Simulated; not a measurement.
# Sc on the Zn site in ZnS: how the atoms around it move

Sc on the Zn site in ZnS, a crystal with space group F4̄3m: charge state −1, in a supercell of 54 atoms whose total spin moment was set to 2 μB. The atoms were relaxed with PBE+U.

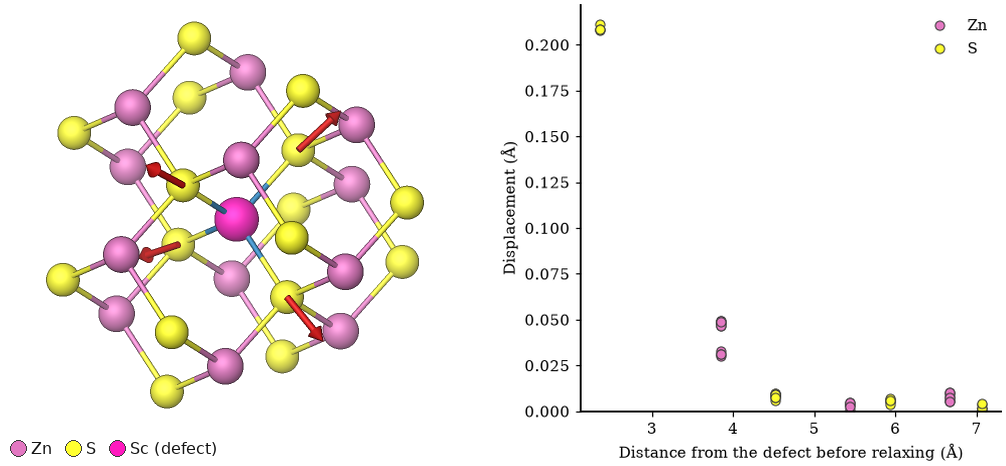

Left: the surroundings of the defect before relaxing, with arrows 7 times as long as the displacements. Right: how far each other atom moves.

The nearest neighbours of the Sc atom are four S. Their distance from it grows from 2.36 to 2.57 Å on average. The largest displacement of another atom is 0.21 Å; beyond 5.8 Å, half the shortest distance between a defect and its periodic image, no atom moves by more than 0.02 Å.

Run time: 4.8 min on 4 threads of Arm Neoverse V1, shared host (relaxation of atoms, PBE+U, spin-polarised, ScZn26S27, 54 atoms, charge -1, k-mesh 1×1×1, cutoff 420 eV).
